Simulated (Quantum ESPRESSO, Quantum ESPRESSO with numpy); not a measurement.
# Carriers in MgO, part 5 of 5

How do electrons and holes move in MgO? Find the band edges, their curvature and the transport coefficients against doping.

Quantum ESPRESSO 7.5; DFT PBEsol, scalar-relativistic, plane waves, PseudoDojo stringent norm-conserving pseudopotentials.

So far, gap on the ground-state mesh (eV): step 2 (a first look on a coarse mesh) 2.93; step 3 (relaxation) 3.15. The relaxed cell has a = 2.909, c = 2.657 Å (conventional setting).

### Step 7. Curvature at the band edges

The curvature is taken from levels at small steps around each extremum, in 13 directions and at two step lengths.

Input file bands.in:

```
&control
  verbosity = 'high'
   calculation = 'bands'
   prefix = 'x'
   outdir = './tmp'
   pseudo_dir = './pseudo'
/
&system
  nbnd = 16
   ibrav = 0
   nat = 2
   ntyp = 2
   ecutwfc = 92.0
   occupations = 'fixed'
/
&electrons
  diago_full_acc = .true.
  diago_thr_init = 1.0d-9
   conv_thr = 1.0d-12
   mixing_beta = 0.7
   electron_maxstep = 100
/
ATOMIC_SPECIES
 Mg     24.3050  Mg.upf
 O      15.9990  O.upf
CELL_PARAMETERS angstrom
     2.909391912    0.000000000    0.000000000
    -1.454695956    2.519607305    0.000000000
     0.000000000    0.000000000    2.657496193
ATOMIC_POSITIONS crystal
 Mg     0.000000000   0.000000000   0.000000000
 O      0.333333333   0.666666667   0.500000000
K_POINTS crystal
 159
   0.000000000  0.000000000  0.000000000 1
   0.003704353 -0.001852176  0.000000000 1
   0.000000000  0.003208064  0.000000000 1
   0.000000000  0.000000000  0.003383629 1
   0.002619373  0.000958757  0.000000000 1
   0.002619373 -0.003578130  0.000000000 1
   0.002619373 -0.001309687  0.002392587 1
   0.002619373 -0.001309687 -0.002392587 1
      [... 151 more points cut here ...]
```

Launch:

```
$ OMP_NUM_THREADS=1 mpirun -n 4 pw.x -nk 4 -in bands.in > bands.out
```

Output:

```text
[banner, memory and clock lines left out]
Program PWSCF v.7.5

     Atomic positions and unit cell read from directory:
     ./tmp/x.save/

     Message from routine setup:
     using ibrav=0 with symmetry is DISCOURAGED, use correct ibrav instead

     G-vector sticks info

     bravais-lattice index     =            0
     lattice parameter (alat)  =       5.4980  a.u.
     unit-cell volume          =     131.4632 (a.u.)^3
     number of atoms/cell      =            2
     number of atomic types    =            2
     number of electrons       =        16.00
     number of Kohn-Sham states=           16
     kinetic-energy cutoff     =      92.0000  Ry
     charge density cutoff     =     368.0000  Ry
     Exchange-correlation= PBESOL
                           (   1   4  10   8   0   0   0)

     celldm(1)=   5.497954  celldm(2)=   0.000000  celldm(3)=   0.000000
     celldm(4)=   0.000000  celldm(5)=   0.000000  celldm(6)=   0.000000

     crystal axes: (cart. coord. in units of alat)
               a(1) = (   1.000000   0.000000   0.000000 )
               a(2) = (  -0.500000   0.866025   0.000000 )
               a(3) = (   0.000000   0.000000   0.913420 )

     reciprocal axes: (cart. coord. in units 2 pi/alat)
               b(1) = (  1.000000  0.577350 -0.000000 )
               b(2) = (  0.000000  1.154701  0.000000 )
               b(3) = (  0.000000 -0.000000  1.094787 )

     PseudoPot. # 1 for Mg read from file:
     ./pseudo/Mg.upf
     Pseudo is Norm-conserving, Zval = 10.0
     Using radial grid of 1510 points,  4 beta functions with:
                l(1) =   0
                l(2) =   0
                l(3) =   1
                l(4) =   1

     PseudoPot. # 2 for O  read from file:
     ./pseudo/O.upf
     Pseudo is Norm-conserving + core correction, Zval =  6.0
     Using radial grid of  936 points,  5 beta functions with:
                l(1) =   0
                l(2) =   0
                l(3) =   1
                l(4) =   1
                l(5) =   2

     atomic species   valence    mass     pseudopotential
     Mg               10.00    24.30500     Mg( 1.00)
     O                 6.00    15.99900     O ( 1.00)

     12 Sym. Ops. (no inversion) found

   Cartesian axes

     site n.     atom                  positions (alat units)
         1        Mg     tau(   1) = (   0.0000000   0.0000000   0.0000000  )
         2        O      tau(   2) = (  -0.0000000   0.5773503   0.4567099  )

   Crystallographic axes

     site n.     atom                  positions (cryst. coord.)
         1        Mg     tau(   1) = (  0.0000000  0.0000000  0.0000000  )
         2        O      tau(   2) = (  0.3333333  0.6666667  0.5000000  )

     number of k points=   159
                       cart. coord. in units 2pi/alat
        k(    1) = (   0.0000000   0.0000000   0.0000000), wk =   0.0125786
        k(    2) = (   0.0037044   0.0000000   0.0000000), wk =   0.0125786
        k(    3) = (   0.0000000   0.0037044   0.0000000), wk =   0.0125786
        k(    4) = (   0.0000000   0.0000000   0.0037044), wk =   0.0125786
        k(    5) = (   0.0026194   0.0026194   0.0000000), wk =   0.0125786
        k(    6) = (   0.0026194  -0.0026194   0.0000000), wk =   0.0125786
        [...]

                       cryst. coord.
        k(    1) = (   0.0000000   0.0000000   0.0000000), wk =   0.0125786
        k(    2) = (   0.0037044  -0.0018522   0.0000000), wk =   0.0125786
        k(    3) = (   0.0000000   0.0032081   0.0000000), wk =   0.0125786
        k(    4) = (   0.0000000   0.0000000   0.0033836), wk =   0.0125786
        k(    5) = (   0.0026194   0.0009588   0.0000000), wk =   0.0125786
        k(    6) = (   0.0026194  -0.0035781   0.0000000), wk =   0.0125786
        [...]

     Dense  grid:    15607 G-vectors     FFT dimensions: (  36,  36,  32)

     Dynamical RAM for                 wfc:       0.48 MB

     Dynamical RAM for     wfc (w. buffer):       0.48 MB

     Dynamical RAM for           str. fact:       0.48 MB

     Dynamical RAM for           local pot:       0.00 MB

     Dynamical RAM for          nlocal pot:       0.63 MB

     Dynamical RAM for                qrad:       2.20 MB

     Dynamical RAM for          rho,v,vnew:       1.66 MB

     Dynamical RAM for           G-vectors:       1.01 MB

     Dynamical RAM for          h,s,v(r/c):       0.05 MB

     Dynamical RAM for          <psi|beta>:       0.01 MB

     Dynamical RAM for                 psi:       0.96 MB

     Dynamical RAM for                hpsi:       0.96 MB

     Dynamical RAM for      wfcinit/wfcrot:       0.96 MB

     The potential is recalculated from file :
     ./tmp/x.save/charge-density

     Starting wfcs are    9 randomized atomic wfcs +    7 random wfcs

     Band Structure Calculation
     Davidson diagonalization with overlap

     Computing kpt #:     1  of    40 on this pool

     Computing kpt #:     2  of    40 on this pool

     Computing kpt #:     3  of    40 on this pool

     Computing kpt #:     4  of    40 on this pool

     Computing kpt #:     5  of    40 on this pool

     Computing kpt #:     6  of    40 on this pool

     Computing kpt #:     7  of    40 on this pool

     Computing kpt #:     8  of    40 on this pool

     Computing kpt #:     9  of    40 on this pool

     Computing kpt #:    10  of    40 on this pool

     Computing kpt #:    11  of    40 on this pool

     Computing kpt #:    12  of    40 on this pool

     Computing kpt #:    13  of    40 on this pool

     Computing kpt #:    14  of    40 on this pool

     Computing kpt #:    15  of    40 on this pool

     Computing kpt #:    16  of    40 on this pool

[...]
Computing kpt #:    33  of    40 on this pool

     Computing kpt #:    34  of    40 on this pool

     Computing kpt #:    35  of    40 on this pool

     Computing kpt #:    36  of    40 on this pool

     Computing kpt #:    37  of    40 on this pool

     Computing kpt #:    38  of    40 on this pool

     Computing kpt #:    39  of    40 on this pool

     Computing kpt #:    40  of    40 on this pool

     ethr =  1.00E-09,  avg # of iterations = 15.9

     End of band structure calculation

          k = 0.0000 0.0000 0.0000 (  1977 PWs)   bands (ev):

   -64.8389 -31.7905 -31.7905 -31.7253  -9.3973   7.4592   7.4592   7.6483
    11.2184  19.9774  23.8268  23.8268  28.0799  29.2428  31.0132  31.0132

          k = 0.0037 0.0000 0.0000 (  1977 PWs)   bands (ev):

   -64.8389 -31.7905 -31.7905 -31.7253  -9.3972   7.4584   7.4591   7.6484
    11.2192  19.9775  23.8252  23.8271  28.0819  29.2426  31.0131  31.0134

          k = 0.0000 0.0037 0.0000 (  1977 PWs)   bands (ev):

   -64.8389 -31.7905 -31.7905 -31.7253  -9.3972   7.4584   7.4591   7.6484
    11.2192  19.9775  23.8252  23.8271  28.0819  29.2426  31.0131  31.0134

          k = 0.0000 0.0000 0.0037 (  1977 PWs)   bands (ev):

   -64.8389 -31.7905 -31.7905 -31.7253  -9.3972   7.4593   7.4593   7.6473
    11.2192  19.9776  23.8270  23.8270  28.0802  29.2428  31.0125  31.0125

     [... levels at further points cut ...]
          k = 0.0214-0.0214-0.5688 (  1948 PWs)   bands (ev):

   -64.8263 -31.8555 -31.7789 -31.7786  -8.2160   2.5677   7.9470   7.9716
    16.4339  17.2926  25.8337  25.8420  26.6927  26.8375  30.3718  30.4389

     XML data file, pseudopotentials, collected wavefunctions
```

The job ended after 8.4 s (4 MPI ranks of Arm Neoverse V1, shared host; peak memory 0.08 GiB).

Numbers from this step:

```
gap                             : 3.152 eV
least direct gap at the extrema : 3.570 eV
```

Principal masses from central differences at 0.008 and 0.03 1/Å; none where several bands meet, where no mass tensor could be fitted or where the gap at the point is too small for a parabola; 0.04 and 0.08 1/Å away from Γ, extrapolated to zero step, since the plane-wave count jumps with k. Band extrema:

```tsv
band	point	k1	k2	k3	valleys in the zone	degeneracy	E - E_VBM (eV)	direct gap there (eV)	m1 (m_e)	m2 (m_e)	m3 (m_e)	DOS mass of one valley (m_e)	conductivity mass (m_e)	non-parabolicity (1/eV)
conduction	Γ	0	0	0	1	1	3.152	3.57	0.291	0.31	0.31	0.304	0.304	-
valence	K	0.3333	0.3333	0	2	1	0	8.512	0.463	11.9	11.9	4.03	1.29	-
valence	A	0	0	-0.5	1	2	-0.0866	8.518	-	-	-	-	-	-
```

Cartesian directions of the cell. Directional masses, by row:

```tsv
band	point	branch from the edge	offset from the edge (eV)	m along 100 (m_e)	m along 010 (m_e)	m along 001 (m_e)	m along 110 (m_e)	m along 101 (m_e)	m along 011 (m_e)	m along 111 (m_e)
conduction	Γ	1	0	0.31	0.31	0.291	0.31	0.3	0.3	0.304
valence	K	1	0	11.9	11.9	0.463	11.9	0.891	0.891	1.29
valence	A	1	0	2.88	2.88	3.87	2.88	3.3	3.3	3.15
valence	A	2	0	0.535	0.535	3.87	0.535	0.94	0.94	0.751
```

Band alignment, in eV, zero at the valence-band maximum:

```tsv
	energy (eV)
conduction Γ	3.15
valence K	0.00
valence A	-0.09
valence A	-0.09
```

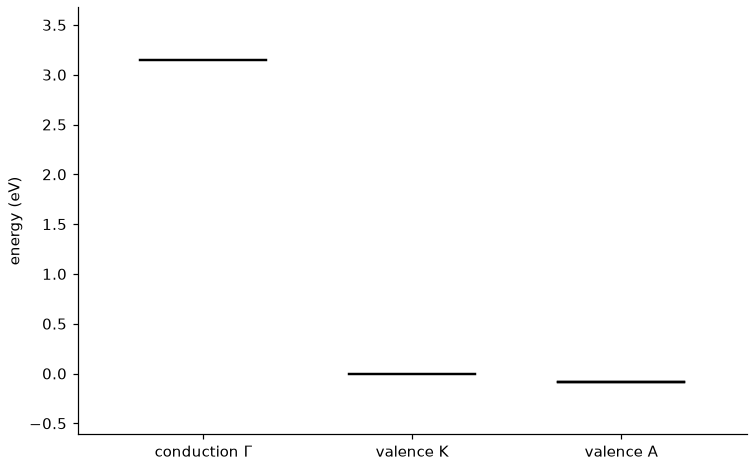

Band alignment.

The refined gap is 3.152 eV, within a few meV of the value on the ground-state mesh.

### Step 8. Transport from the interpolated bands

The bands are interpolated by star functions and summed on a fine mesh. With rigid bands and one relaxation time τ, the Seebeck coefficient is free of τ and the conductivities scale with it.

This step: DFT PBEsol, scalar-relativistic, plane waves, PseudoDojo stringent norm-conserving pseudopotentials (Quantum ESPRESSO with numpy post-processing).

This step gave:

```
hole density-of-states mass at 300 K     : 7.33 m_e, all valleys
electron density-of-states mass at 300 K : 0.307 m_e, all valleys; rough where light
gap used                                 : 3.152 eV
```

Rigid bands, constant relaxation time; rows that the mesh does not resolve are left out; y agrees with x. Transport, by row, the first 40 of 45 rows:

```tsv
T (K)	doping (cm^-3, + holes)	mu - E_VBM (eV)	S x (uV/K)	S z (uV/K)	sigma/tau x (1/(Ω m s))	sigma/tau z (1/(Ω m s))	kappa_e/tau x (W/(m K s))	kappa_e/tau z (W/(m K s))	S² sigma/tau x (W/(m K² s))	S² sigma/tau z (W/(m K² s))	R_H, B along z (cm³/C)	Lorenz number (1e-8 V²/K²)	conductivity mass (m_e)	minority/majority carriers	mean S with tau ~ 1/DOS (uV/K)
300	-1.00e21	4.085	-10.4	-11.6	5.75e19	6.11e19	4.14e14	4.49e14	6.20e9	8.15e9	-0.00623	2.42	0.48	1.20e-69	-4.2
300	-3.00e20	3.622	-22.7	-22.2	2.12e19	2.26e19	1.53e14	1.63e14	1.09e10	1.11e10	-0.0208	2.4	0.39	2.30e-61	-10.1
300	-1.00e20	3.391	-44.3	-44.6	7.91e18	8.38e18	5.55e13	5.97e13	1.55e10	1.67e10	-0.0624	2.35	0.349	5.40e-57	-27.7
300	-3.00e18	3.15	-251.4	-250	2.62e17	2.81e17	1.49e12	1.60e12	1.65e10	1.76e10	-2.08	1.9	0.315	2.00e-51	-209
300	-1.00e18	3.117	-342.4	-341	8.74e16	9.41e16	4.90e11	5.25e11	1.02e10	1.09e10	-6.26	1.86	0.314	2.20e-50	-299
300	-1.00e17	3.056	-539.1	-537.7	8.75e15	9.42e15	4.86e10	5.21e10	2.54e9	2.73e9	-62.6	1.85	0.314	2.30e-48	-495.2
300	1.00e17	0.2201	967.2	956	2.11e14	6.20e15	1.46e9	3.21e10	1.98e8	5.66e9	98.3	1.76	1.28	2.30e-48	909.7
300	1.00e18	0.1606	768.8	757.6	2.11e15	6.20e16	1.46e10	3.21e11	1.25e9	3.56e10	9.84	1.76	1.28	2.30e-50	711.3
300	3.00e18	0.1321	674.1	662.9	6.34e15	1.86e17	4.37e10	9.64e11	2.88e9	8.17e10	3.28	1.76	1.28	2.60e-51	616.7
300	1.00e19	0.1009	570.6	559.3	2.11e16	6.20e17	1.46e11	3.21e12	6.88e9	1.94e11	0.987	1.77	1.28	2.30e-52	513.2
300	3.00e19	0.0721	476.4	464.9	6.34e16	1.86e18	4.38e11	9.64e12	1.44e10	4.02e11	0.331	1.77	1.28	2.60e-53	419.3
300	1.00e20	0.0398	374.3	362.1	2.11e17	6.20e18	1.47e12	3.22e13	2.96e10	8.13e11	0.102	1.77	1.28	2.20e-54	318
300	3.00e20	0.0082	284.4	269.9	6.34e17	1.86e19	4.47e12	9.71e13	5.13e10	1.35e12	0.0368	1.78	1.28	2.10e-55	229.9
300	1.00e21	-0.0341	195.4	172.9	2.14e18	6.20e19	1.56e13	3.31e14	8.18e10	1.85e12	0.0146	1.82	1.28	1.30e-56	144.6
600	-1.00e21	4.081	-22.7	-23.1	5.70e19	6.10e19	8.26e14	8.86e14	2.93e10	3.26e10	-0.00627	2.42	0.483	7.60e-35	-7.4
600	-3.00e20	3.617	-45.1	-45.2	2.10e19	2.24e19	2.96e14	3.15e14	4.28e10	4.58e10	-0.0209	2.35	0.394	2.00e-30	-21.7
600	-1.00e20	3.381	-85.7	-85.7	7.78e18	8.28e18	1.02e14	1.09e14	5.71e10	6.08e10	-0.0626	2.19	0.355	5.70e-28	-52.7
600	-3.00e19	3.238	-157.5	-157.4	2.46e18	2.62e18	2.95e13	3.15e13	6.10e10	6.49e10	-0.208	2	0.336	3.10e-26	-114.4
600	-1.00e19	3.155	-240.3	-239.9	8.36e17	8.91e17	9.53e12	1.02e13	4.83e10	5.13e10	-0.625	1.9	0.33	4.60e-25	-193.1
600	-3.00e18	3.083	-339.5	-338.9	2.52e17	2.70e17	2.82e12	3.02e12	2.91e10	3.10e10	-2.08	1.86	0.327	6.10e-24	-290.6
600	-1.00e18	3.023	-432.9	-432.2	8.43e16	9.01e16	9.34e11	1.00e12	1.58e10	1.68e10	-6.25	1.85	0.327	5.80e-23	-383.5
600	-1.00e17	2.903	-630.7	-630	8.44e15	9.02e15	9.32e10	9.98e10	3.36e9	3.58e9	-62.5	1.84	0.326	6.00e-21	-581.1
600	1.00e17	0.4953	1078	1030	2.60e14	5.94e15	3.56e9	5.47e10	3.02e8	6.30e9	284	1.59	1.31	6.00e-21	1003
600	1.00e18	0.3763	879.7	831.5	2.60e15	5.94e16	3.56e10	5.47e11	2.01e9	4.11e10	28.4	1.59	1.31	6.00e-23	804.7
600	3.00e18	0.3195	785.1	736.8	7.79e15	1.78e17	1.07e11	1.64e12	4.80e9	9.67e10	9.47	1.59	1.31	6.70e-24	710
600	1.00e19	0.2571	681.4	633.1	2.60e16	5.94e17	3.56e11	5.47e12	1.21e10	2.38e11	2.84	1.59	1.31	6.00e-25	606.3
600	3.00e19	0.2001	586.8	538.4	7.80e16	1.78e18	1.07e12	1.64e13	2.69e10	5.16e11	0.95	1.6	1.31	6.60e-26	511.8
600	1.00e20	0.137	483.5	434.9	2.61e17	5.93e18	3.57e12	5.48e13	6.10e10	1.12e12	0.287	1.6	1.31	5.90e-27	408.7
600	3.00e20	0.0777	389.9	340.7	7.90e17	1.78e19	1.08e13	1.65e14	1.20e11	2.06e12	0.0973	1.61	1.31	6.20e-28	315.8
600	1.00e21	0.0069	289.5	238.7	2.72e18	5.87e19	3.68e13	5.62e14	2.28e11	3.35e12	0.0309	1.65	1.32	4.70e-29	217.4
900	-3.00e20	3.607	-66.9	-67.1	2.08e19	2.21e19	4.22e14	4.50e14	9.30e10	9.95e10	-0.0209	2.26	0.398	5.50e-20	-34.3
900	-1.00e20	3.364	-121	-121	7.62e18	8.11e18	1.42e14	1.51e14	1.12e11	1.19e11	-0.0627	2.07	0.362	3.80e-18	-79.3
900	-3.00e19	3.203	-204.2	-204.1	2.39e18	2.54e18	4.14e13	4.42e13	9.97e10	1.06e11	-0.209	1.93	0.346	1.00e-16	-155.6
900	-1.00e19	3.097	-291.9	-291.8	8.09e17	8.61e17	1.36e13	1.45e13	6.89e10	7.33e10	-0.626	1.87	0.341	1.20e-15	-240.8
900	-3.00e18	2.996	-393.1	-392.9	2.44e17	2.60e17	4.04e12	4.32e12	3.77e10	4.01e10	-2.09	1.84	0.339	1.50e-14	-341
900	-1.00e18	2.908	-487	-486.8	8.14e16	8.68e16	1.35e12	1.44e12	1.93e10	2.06e10	-6.27	1.84	0.339	1.30e-13	-434.7
900	-1.00e17	2.729	-685.1	-684.9	8.15e15	8.69e15	1.34e11	1.44e11	3.83e9	4.07e9	-62.7	1.83	0.338	1.40e-11	-632.6
900	1.00e17	0.7884	1130	1070	3.18e14	5.63e15	6.21e9	7.34e10	4.06e8	6.44e9	335	1.52	1.35	1.40e-11	1051
900	1.00e18	0.6098	931.7	871.5	3.18e15	5.63e16	6.21e10	7.34e11	2.76e9	4.27e10	33.5	1.52	1.35	1.40e-13	852.4
900	3.00e18	0.5246	837	776.9	9.55e15	1.69e17	1.86e11	2.20e12	6.69e9	1.02e11	11.2	1.52	1.35	1.50e-14	757.8
```

Mean of the diagonal. The Seebeck coefficient by p-type doping:

```tsv
p-type doping (cm^-3)	300 K (μV/K)	600 K (μV/K)	900 K (μV/K)
1.0e17	963	1062	1110
1.0e18	765	864	912
3.0e18	670	769	817
1.0e19	567	665	713
3.0e19	473	571	619
1.0e20	370	467	515
3.0e20	280	374	420
1.0e21	188	272	318
```

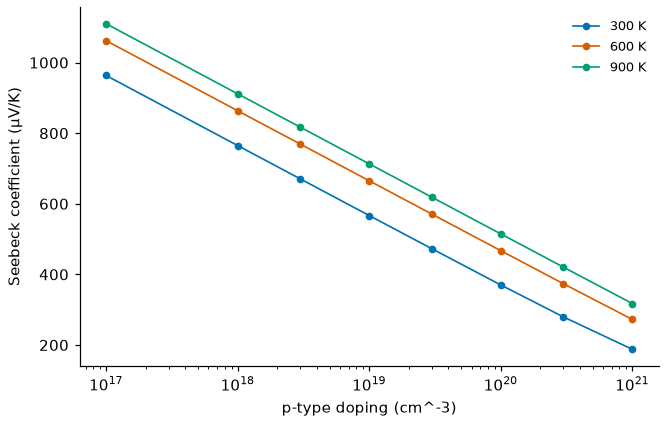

Seebeck coefficient, plotted against p-type doping.

The density of states has structure finer than the step of the table below, so its rows give means over 0.5 eV, whole bins alone (the curve runs from -1.5 to 4.62 eV). Peaks (eV: height): -0.98: 2.16.

Density of states against energy, zero at the valence-band maximum; means over each step:

```tsv
energy (eV)	density of states (states/eV/cell)
-1.0	1.88
-0.5	1.41
0.0	0.429
0.5	0
1.0	0
1.5	0
2.0	0
2.5	0
3.0	9.0e-4
3.5	0.0168
4.0	0.0353
```

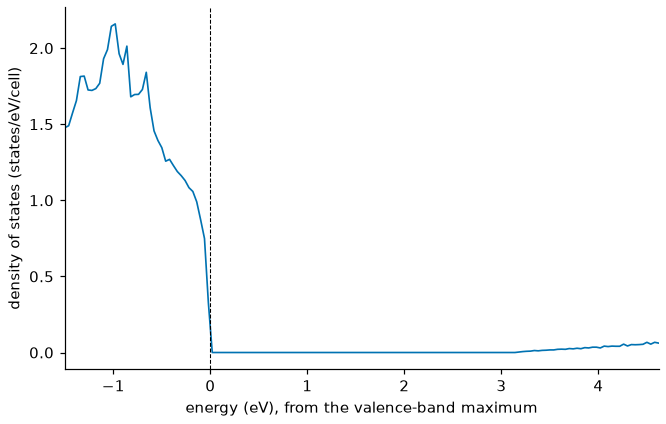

Density of states, plotted against energy.

Settings: bands on 18×18×16 points, 2111 star functions (5 a point), sums on 105×105×96; no shift of the gap.

The thermal density-of-states mass of electrons, 0.31 mₑ, agrees with 0.30 mₑ from the curvature and the valley count.

### Step 9. What came out

```
gap                                                      : 3.152 eV, indirect
valence-band maximum                                     : K
conduction-band minimum                                  : Γ
electron masses (mₑ)                                     : 0.291, 0.31, 0.31
hole masses (mₑ)                                         : 0.463, 11.9, 11.9
hole valleys                                             : 2
Seebeck coefficient at 300 K, p-type 1e19 cm⁻³ (x, y, z) : 571, 571, 559 µV/K
```

MgO has an indirect gap of 3.15 eV at this level, from K to Γ, with conductivity masses of 0.30 mₑ (from the curvature) for electrons and 1.3 mₑ for holes. The conduction valley is nearly isotropic. At 1e20 cm⁻³ and 300 K the power factor over τ is larger for holes, by a factor of 18; equal relaxation times are assumed, which favours heavy bands. Between 1e17 and 1e18 cm⁻³ the Seebeck coefficient of holes falls by 198 µV/K, the (k/e) ln 10 = 198 µV/K a decade of a non-degenerate gas. Semilocal functionals usually give gaps that are too small, and light masses that are too light along with them.

[Launcher and loader lines and one remark on files are left out of these logs.]

[Logs are printed without paths, hosts, clocks, repeated set-up lines and the standing remarks that a program may print on its own settings, such as how far it seeks lower states.]

[Hosts, paths, dates, database ids (printed as entryN), source tags and the programs' standing remarks are cut or masked in the printed files.]
